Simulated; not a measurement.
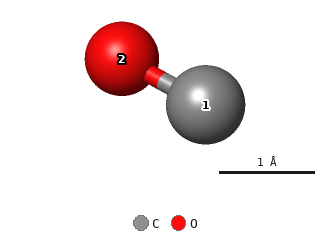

The input geometry (ball-and-stick view, seen at an oblique angle; atoms are numbered from 1 in the order of the input).

## CO: single-point calculation

CO, computed with RKS CAM-B3LYP-D4/def2-TZVPP.

The geometry comes from this level: PBE0-D4/def2-TZVP.

## The input
```yaml
crystal:
  periodic: [false, false, false]
  atoms:
    - {symbol: C, position_ang: [0.479925, -0.155065, 0.247237]}
    - {symbol: O, position_ang: [-0.479925, 0.155065, -0.247237]}
basis:
  gaussian: {orbitals: def2-TZVPP}
hamiltonian: {xc: {name: CAM-B3LYP}, dispersion: d4}
output: {orbitals: {seedname: orbitals}}
```

## Output
```
Functional definition: CAM-B3LYP
  name "CAM-B3LYP"
  cite "Yanai, Tew & Handy, Chem. Phys. Lett. 393, 51 (2004) doi:10.1016/j.cplett.2004.06.011"
  cite "Iikura, Tsuneda, Yanai & Hirao, J. Chem. Phys. 115, 3540 (2001) doi:10.1063/1.1383587"
  cite "Becke, Phys. Rev. A 38, 3098 (1988) doi:10.1103/PhysRevA.38.3098"
  cite "Lee, Yang & Parr, Phys. Rev. B 37, 785 (1988) doi:10.1103/PhysRevB.37.785"
  cite "Vosko, Wilk & Nusair, Can. J. Phys. 58, 1200 (1980) doi:10.1139/p80-159"
  parameter alpha = 0.19
  parameter beta = 0.46
  parameter omega = 0.33/bohr
  parameter ac = 0.81
  # Exact exchange under (alpha + beta erf(omega r))/r, Becke's under what is left of 1/r.
  exchange = (1 - alpha - beta)*b88_x + beta*b88_x_sr(omega) + alpha*exact_x + beta*exact_x_lr(omega)
  correlation = (1 - ac)*vwn5_c + ac*lyp_c
331 factors; their error is unknown
69 factors; integrals over basis functions are off by at most 8.7e-5 eV
mean field evaluation 1: about -3081.8289 eV, gradient 3.4e1 eV
mean field evaluation 2: about -3079.0575 eV, gradient 5.4e1 eV
mean field evaluation 4: about -3083.5650 eV, gradient 6.1e-1 eV
mean field evaluation 8: about -3083.5749 eV, gradient 1.8e-3 eV
mean field -3083.57485968 eV, -113.3192859710 hartree, gradient 1.8e-5 eV, S^2 0.000000; 0 other end points of the search recorded, 0 dependent functions left out
reference -3083.57493164 eV, -113.3192886155 hartree; 7, 7 occupied and 55, 55 virtual orbitals, 331 factors
Total energy: -3083.58338917 eV, -113.3195994241 hartree
```

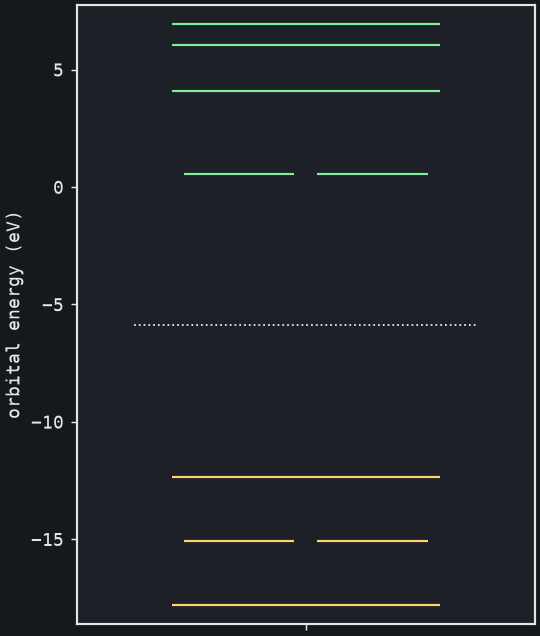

Orbital energies near the frontier; the dotted line parts filled from empty levels, and levels within 0.02 eV of each other stand side by side. Highest filled −12.34 eV, lowest empty 0.57 eV, 12.91 eV apart.

## Key numbers

```tsv
quantity	value
outcome	converged
total energy	−3083.5834 eV
mean-field energy	−3083.5749 eV
dispersion energy	−0.0085 eV
SCF solution under orbital rotations	stable
HOMO	−12.34 eV
LUMO	0.57 eV
hardware	2 CPU threads, shared host
peak memory	0.09 GiB
```

Time and hardware: a run of the CAM-B3LYP-D4/def2-TZVPP single point behind this (2 atoms in its input) took 0.3 s (wall time) on 2 threads (processor not recorded). The program was a development build.
